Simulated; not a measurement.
Run report: CH$_{3}$AlS, geometry relaxation

The run: geometry relaxation of CH$_{3}$AlS. Method and program: RKS PBE0-D4/def2-TZVP.

Figures and captions count atoms from 1; the log counts them from 0 in places.

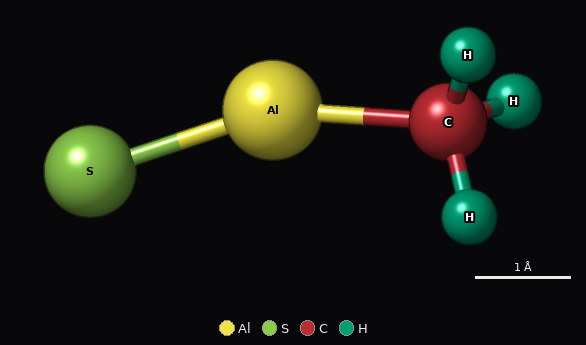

*The structure as given in the input (ball-and-stick view, seen at a tilt). Sticks mark near contacts.*

Input:
```yaml
crystal:
  periodic: [false, false, false]
  atoms:
    - {symbol: Al, position_ang: [-1.331182, 0.066177, 0.405020]}
    - {symbol: S, position_ang: [-2.606142, 1.661248, 0.484490]}
    - {symbol: C, position_ang: [-0.680193, -1.704443, 0.866371]}
    - {symbol: H, position_ang: [-1.407360, -2.241074, 1.479298]}
    - {symbol: H, position_ang: [-0.487422, -2.303876, -0.028342]}
    - {symbol: H, position_ang: [0.253390, -1.650691, 1.435026]}
basis:
  gaussian: {orbitals: def2-TZVP}
hamiltonian: {xc: pbe0, dispersion: d4}
relax: {f_tol: 0.005, max_steps: 200}
```

Machine: 8 threads of Oxide Virtual Turin-like, 27 GiB of memory available, shared host.

Launch command:
```bash
dft run in.yaml --threads 8 --pin off --events-out ev --progress --plain --max-ram 19148MiB
```

The program's output:
```
Functional definition: PBE0
  name "PBE0"
  cite "Adamo & Barone, J. Chem. Phys. 110, 6158 (1999) doi:10.1063/1.478522"
  cite "Perdew, Burke & Ernzerhof, Phys. Rev. Lett. 77, 3865 (1996) doi:10.1103/PhysRevLett.77.3865"
  parent pbe
  parameter a = 0.25
  parameter kappa = 0.804
  parameter beta = 0.06672455060314922
  exchange = (1 - a)*pbe_x(kappa = kappa, mu = beta*pi^2/3) + a*exact_x
  correlation = pbe_c(beta = beta)
862 factors; their error is unknown
mean field evaluation 1: about -18504.2859 eV, gradient 5.4e1 eV
mean field evaluation 2: about -18496.7628 eV, gradient 7.1e1 eV
mean field evaluation 4: about -18511.5768 eV, gradient 4.6e0 eV
mean field evaluation 8: about -18511.6336 eV, gradient 3.3e-2 eV
mean field evaluation 16: about -18511.6656 eV, gradient 1.9e-5 eV
mean field -18511.66562899 eV, -680.2911642078 hartree, gradient 1.9e-5 eV, S^2 0.000000; 0 other end points of the search recorded, 0 dependent functions left out
the calculation of the forces begins
reference -18511.66565545 eV, -680.2911651800 hartree; 19, 19 occupied and 104, 104 virtual orbitals, 862 factors
relax step   1: F+E_penalty+E_count = -18511.75772917 eV  Δ(F+E_penalty+E_count) = +0.000e0 eV  max|allowed force component| = 1.037e0 eV/Å  Δτ_max = 0.0000 Å  (26 SCF iters, accepted)
these checks for a lower state are left out or cut short: starts, cluster_reference, orbital_swaps, neighbouring_geometries, increment
862 factors; their error is unknown
mean field -18511.78527162 eV, -680.2955609935 hartree, gradient 2.3e-5 eV, S^2 0.000000; 0 other end points of the search recorded, 0 dependent functions left out
the calculation of the forces begins
reference -18511.78529857 eV, -680.2955619836 hartree; 19, 19 occupied and 104, 104 virtual orbitals, 862 factors
relax step   2: F+E_penalty+E_count = -18511.87701174 eV  Δ(F+E_penalty+E_count) = -1.193e-1 eV  max|allowed force component| = 1.959e-1 eV/Å  Δτ_max = 0.1500 Å  (29 SCF iters, accepted)
these checks for a lower state are left out or cut short: starts, cluster_reference, orbital_swaps, neighbouring_geometries, increment
862 factors; their error is unknown
mean field -18511.81564096 eV, -680.2966770460 hartree, gradient 1.2e-5 eV, S^2 0.000000; 0 other end points of the search recorded, 0 dependent functions left out
the calculation of the forces begins
reference -18511.81566771 eV, -680.2966780291 hartree; 19, 19 occupied and 104, 104 virtual orbitals, 862 factors
relax step   3: F+E_penalty+E_count = -18511.90706445 eV  Δ(F+E_penalty+E_count) = -3.005e-2 eV  max|allowed force component| = 1.867e-1 eV/Å  Δτ_max = 0.1081 Å  (29 SCF iters, accepted)
these checks for a lower state are left out or cut short: starts, cluster_reference, orbital_swaps, neighbouring_geometries, increment
862 factors; their error is unknown
mean field evaluation 32: about -18511.7581 eV, gradient 3.9e0 eV
mean field -18511.82333139 eV, -680.2969596640 hartree, gradient 1.4e-5 eV, S^2 0.000000; 0 other end points of the search recorded, 0 dependent functions left out
the calculation of the forces begins
reference -18511.82335796 eV, -680.2969606404 hartree; 19, 19 occupied and 104, 104 virtual orbitals, 862 factors
relax step   4: F+E_penalty+E_count = -18511.91482838 eV  Δ(F+E_penalty+E_count) = -7.764e-3 eV  max|allowed force component| = 1.222e-1 eV/Å  Δτ_max = 0.0686 Å  (29 SCF iters, accepted)
these checks for a lower state are left out or cut short: starts, cluster_reference, orbital_swaps, neighbouring_geometries, increment
862 factors; their error is unknown
mean field -18511.82381026 eV, -680.2969772621 hartree, gradient 2.5e-5 eV, S^2 0.000000; 0 other end points of the search recorded, 0 dependent functions left out
the calculation of the forces begins
reference -18511.82383681 eV, -680.2969782381 hartree; 19, 19 occupied and 104, 104 virtual orbitals, 862 factors
relax step   5: F+E_penalty+E_count = -18511.91536546 eV  Δ(F+E_penalty+E_count) = -5.371e-4 eV  max|allowed force component| = 1.929e-2 eV/Å  Δτ_max = 0.0070 Å  (30 SCF iters, accepted)
these checks for a lower state are left out or cut short: starts, cluster_reference, orbital_swaps, neighbouring_geometries, increment
862 factors; their error is unknown
mean field -18511.82380773 eV, -680.2969771691 hartree, gradient 1.1e-5 eV, S^2 0.000000; 0 other end points of the search recorded, 0 dependent functions left out
the calculation of the forces begins
reference -18511.82383428 eV, -680.2969781449 hartree; 19, 19 occupied and 104, 104 virtual orbitals, 862 factors
relax step   6: F+E_penalty+E_count = -18511.91537666 eV  Δ(F+E_penalty+E_count) = -1.119e-5 eV  max|allowed force component| = 2.263e-3 eV/Å  Δτ_max = 0.0009 Å  (22 SCF iters, accepted)
862 factors; their error is unknown
mean field evaluation 64: about -18511.8238 eV, gradient 4.5e-3 eV
```

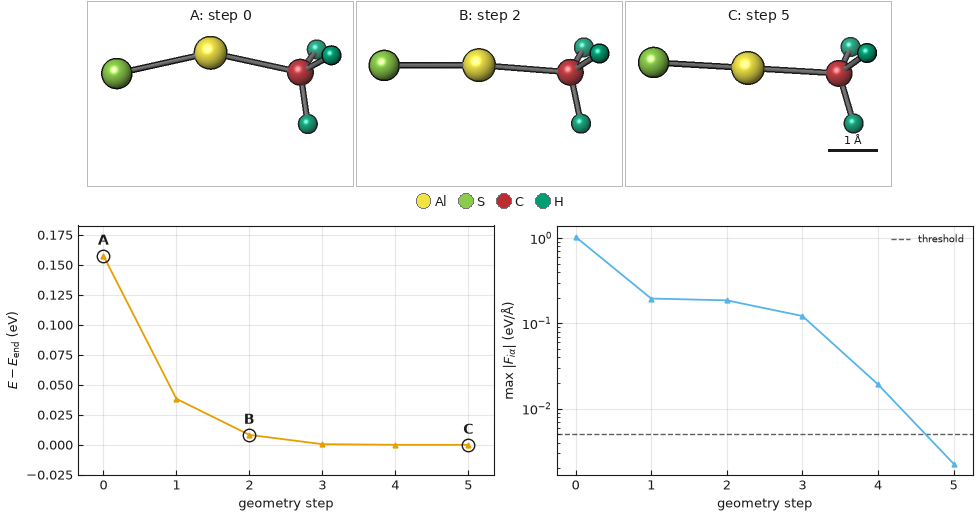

*Frames of the relaxation (ball-and-stick view, seen at a tilt) above the curves, on which the letters mark them (the first geometry is step 0 here and step 1 in the log).*

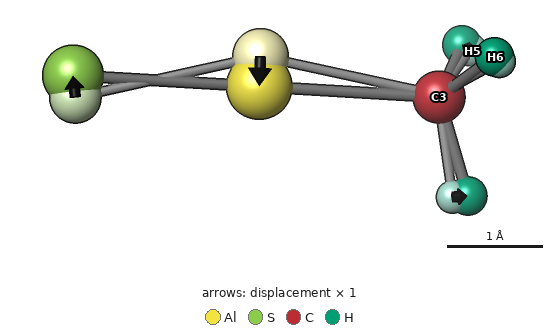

*Start (faint) and end (solid) with the displacements as black arrows, at true length (ball-and-stick view, seen at a tilt). The two geometries are laid on each other by the best rigid fit.*

Al1 moves most after the best rigid fit: 0.32 Å. Largest moves by element: Al 0.32 Å, S 0.23 Å, H 0.17 Å, C 0.03 Å. Among the contacts that change: Al1–S2 2.044 → 2.003 Å, Al1–C3 1.942 → 1.934 Å. Among the angles that change: S2–Al1–C3 155.7° → 180.0°. Over 5 geometry steps the energy falls by 0.158 eV. The largest force component goes from 1 to 0.0023 eV/Å. (Atoms are counted from 1 in the order of the input.)

```
mean field -18511.82380773 eV, -680.2969771691 hartree, gradient 1.2e-5 eV, S^2 0.000000; 1 other end points of the search recorded, 0 dependent functions left out
the calculation of the forces begins
reference -18511.82383428 eV, -680.2969781449 hartree; 19, 19 occupied and 104, 104 virtual orbitals, 862 factors
Total energy: -18511.91540321 eV, -680.3003432410 hartree
Atom 0 at    -1.558638    -0.015947     0.612344 Å, force     0.001031    -0.002263     0.000452 eV/Å
Atom 1 at    -2.458637     1.751466     0.331151 Å, force    -0.000056     0.000295    -0.000117 eV/Å
Atom 2 at    -0.689778    -1.722840     0.884102 Å, force     0.000712    -0.001395     0.000221 eV/Å
Atom 3 at    -1.318814    -2.382351     1.486503 Å, force    -0.000285     0.001131    -0.000334 eV/Å
Atom 4 at    -0.496580    -2.212331    -0.073289 Å, force    -0.000592     0.001221     0.000111 eV/Å
Atom 5 at     0.263538    -1.590656     1.401052 Å, force    -0.000809     0.001012    -0.000333 eV/Å
Dipole moment:     0.482576    -0.947688     0.150779 e Å
```

Trajectory as extended XYZ (Å, eV, eV/Å), 6 frames, from step=1 to step=6:
```
6
Properties=species:S:1:pos:R:3:forces:R:3 step=1 energy=-18511.75773
Al   -1.3312    0.0662    0.4050   -1.0369   0.3652   0.5591
S    -2.6061    1.6612    0.4845    0.7174  -0.5188  -0.2440
C    -0.6802   -1.7044    0.8664    0.4832  -0.0507  -0.2810
H    -1.4074   -2.2411    1.4793   -0.1576   0.1799  -0.0238
H    -0.4874   -2.3039   -0.0283    0.0140  -0.0005   0.0402
H     0.2534   -1.6507    1.4350   -0.0201   0.0249  -0.0505
6
Properties=species:S:1:pos:R:3:forces:R:3 step=2 energy=-18511.87701
Al   -1.4407    0.0329    0.5019   -0.1728  -0.1392   0.1959
S    -2.5562    1.7009    0.4280    0.1522  -0.0260  -0.0952
C    -0.6649   -1.7141    0.8608    0.1421   0.1215  -0.1437
H    -1.3936   -2.2514    1.4720   -0.0127  -0.0605   0.0303
H    -0.4739   -2.2979   -0.0438   -0.0477   0.0678   0.0279
H     0.2705   -1.6430    1.4229   -0.0610   0.0363  -0.0151
6
Properties=species:S:1:pos:R:3:forces:R:3 step=3 energy=-18511.90706
Al   -1.5161    0.0007    0.5724   -0.0923   0.1025   0.0124
S    -2.5056    1.7415    0.3709    0.1433  -0.1867  -0.0055
C    -0.6710   -1.7213    0.8693   -0.1061   0.0418   0.0355
H    -1.3584   -2.3177    1.4811    0.1095  -0.0121  -0.0558
H    -0.4799   -2.2583   -0.0628   -0.0299   0.0397   0.0170
H     0.2721   -1.6176    1.4109   -0.0245   0.0147  -0.0037
6
Properties=species:S:1:pos:R:3:forces:R:3 step=4 energy=-18511.91483
Al   -1.5544   -0.0128    0.6076    0.0057  -0.0203   0.0066
S    -2.4648    1.7523    0.3353    0.0208  -0.0318   0.0016
C    -0.6869   -1.7244    0.8828   -0.0623   0.1222  -0.0191
H    -1.3211   -2.3752    1.4848   -0.0483  -0.0542   0.0477
H    -0.4946   -2.2176   -0.0699    0.0119  -0.0316  -0.0762
H     0.2630   -1.5951    1.4013    0.0722   0.0156   0.0395
6
Properties=species:S:1:pos:R:3:forces:R:3 step=5 energy=-18511.91537
Al   -1.5582   -0.0154    0.6118    0.0060  -0.0135   0.0028
S    -2.4594    1.7517    0.3316    0.0012  -0.0011  -0.0003
C    -0.6894   -1.7233    0.8841   -0.0093   0.0193  -0.0034
H    -1.3193   -2.3817    1.4865   -0.0016  -0.0032   0.0023
H    -0.4963   -2.2129   -0.0731    0.0002  -0.0020  -0.0040
H     0.2637   -1.5910    1.4011    0.0035   0.0005   0.0026
6
Properties=species:S:1:pos:R:3:forces:R:3 step=6 energy=-18511.91538
Al   -1.5586   -0.0159    0.6123    0.0010  -0.0023   0.0005
S    -2.4586    1.7515    0.3312   -0.0001   0.0003  -0.0001
C    -0.6898   -1.7228    0.8841    0.0007  -0.0014   0.0002
H    -1.3188   -2.3824    1.4865   -0.0003   0.0011  -0.0003
H    -0.4966   -2.2123   -0.0733   -0.0006   0.0012   0.0001
H     0.2635   -1.5907    1.4011   -0.0008   0.0010  -0.0003
```

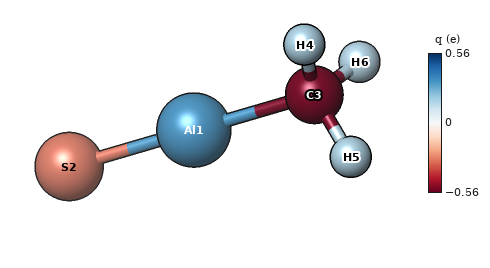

*Mulliken charges, as the colour of each atom (ball-and-stick view, seen at a tilt; atoms are numbered from 1 in the order of the input; Mulliken charges depend strongly on the basis).*

By element: Al +0.34, S −0.31, C −0.54 and H +0.17 e.

Summary:

| quantity | value |
| --- | --- |
| outcome | converged |
| total energy | −18511.9154 eV |
| mean-field energy | −18511.8238 eV |
| dispersion energy | −0.0916 eV |
| SCF solution under orbital rotations | stable |
| largest force (length of the vector) at the end | 0.003 eV/Å |
| dipole moment | 5.16 D |
| wall time | 5.5 s (CPU time 24 s) |
| peak memory | 0.61 GiB |
